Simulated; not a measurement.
# Single-point calculation, with input and output: SiHBr₂F (charge −1)

SiHBr₂F, charge −1, multiplicity 2, computed with UKS PBE0-DH/def2-mTZVPP.

Some settings of this run were made unusual or wrong on purpose. The geometry was changed on purpose from one at this level: PBE0-D4/def2-TZVP.

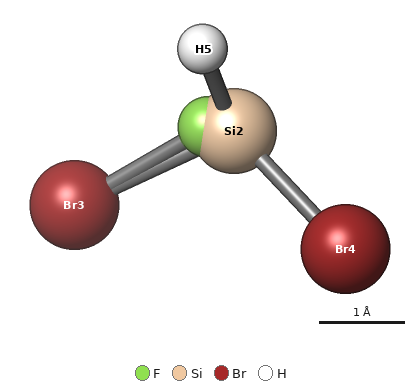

Figure 1. The structure (ball-and-stick view, seen at a tilt; atoms are numbered from 1 in the order of the input). Bond lengths as drawn: Br–F 1.94 Å, Br–Si 2.04 to 2.17 Å, F–Si 0.30 Å and H–Si 1.52 Å.

Input file:
```yaml
crystal:
  periodic: [false, false, false]
  atoms:
    - {symbol: F, position_ang: [0.219609, 0.081238, 0.105404]}
    - {symbol: Si, position_ang: [-0.080391, 0.081238, 0.055404]}
    - {symbol: Br, position_ang: [1.658942, -1.214340, 0.149975]}
    - {symbol: Br, position_ang: [-1.375721, -0.452583, -1.426431]}
    - {symbol: H, position_ang: [0.480881, 1.467125, -0.211867]}
basis:
  gaussian: {orbitals: def2-mTZVPP}
total_charge: -1
magnetization: {spin_polarized: true, initial_magnetization: 1}
hamiltonian: {xc: {name: PBE0-DH}}
accuracy: high
scf: {lower_state_search: off}
```

Run as:
```bash
dft run in.yaml --threads 4 --pin off --events-out ev --progress --plain --max-ram 10444MiB
```

What the program printed:
```
Functional definition: PBE0-DH
  name "PBE0-DH"
  cite "Brémond & Adamo, J. Chem. Phys. 135, 024106 (2011) doi:10.1063/1.3604569"
  cite "Perdew, Burke & Ernzerhof, Phys. Rev. Lett. 77, 3865 (1996) doi:10.1103/PhysRevLett.77.3865"
  parameter a = 1/2
  parameter c = 1/8
  exchange = (1 - a)*pbe_x + a*exact_x
  correlation = (1 - c)*pbe_c + c*(mp2_os + mp2_ss)
these checks for a lower state are left out or cut short: stability, starts, cluster_reference, orbital_swaps, neighbouring_geometries, increment
2126 factors; integrals over basis functions are off by at most 4.3e-9 eV
mean field evaluation 1: about -149372.5572 eV, gradient 5.3e1 eV
mean field evaluation 2: about -149372.7333 eV, gradient 5.3e1 eV
mean field evaluation 4: about -149377.2247 eV, gradient 5.1e0 eV
mean field evaluation 8: about -149377.3247 eV, gradient 4.8e-1 eV
mean field evaluation 16: about -149377.3348 eV, gradient 1.1e-2 eV
mean field evaluation 32: about -149377.3348 eV, gradient 7.0e-7 eV
mean field -149377.33480821 eV, -5489.5158026078 hartree, gradient 6.3e-8 eV, S^2 0.761543; 0 other end points of the search recorded, 0 dependent functions left out
24 core orbitals not correlated: weight in the atoms' cores, before any rotation towards them, 0.876 or more for the frozen orbitals, at most 0.160 for the correlated occupied ones
reference -149377.33480959 eV, -5489.5158026583 hartree; 24, 23 occupied and 80, 81 virtual orbitals, 2126 factors
second order -23.12284443 eV of doubles, -0.00000000 eV of singles
Total energy: -149380.22516514 eV, -5489.6220212657 hartree
Checks for a lower state left out: stability, starts, cluster_reference, orbital_swaps, neighbouring_geometries, increment
```

What the run reported:

```json
{"quantity": "outcome", "value": "converged"}
{"quantity": "total energy", "value": "−149380.2252 eV"}
{"quantity": "mean-field energy", "value": "−149377.3348 eV"}
{"quantity": "⟨S²⟩", "value": "0.762"}
{"quantity": "hardware", "value": "4 threads of Arm Neoverse V2, 23 GiB of memory available, shared host"}
{"quantity": "wall time", "value": "7 s (CPU time 26 s)"}
{"quantity": "peak memory", "value": "0.59 GiB"}
```

Diagnosis:

The input was spoiled on purpose: two atoms are placed far too close. The run converged all the same; its numbers are those of the faulty input and shouldn't be used.
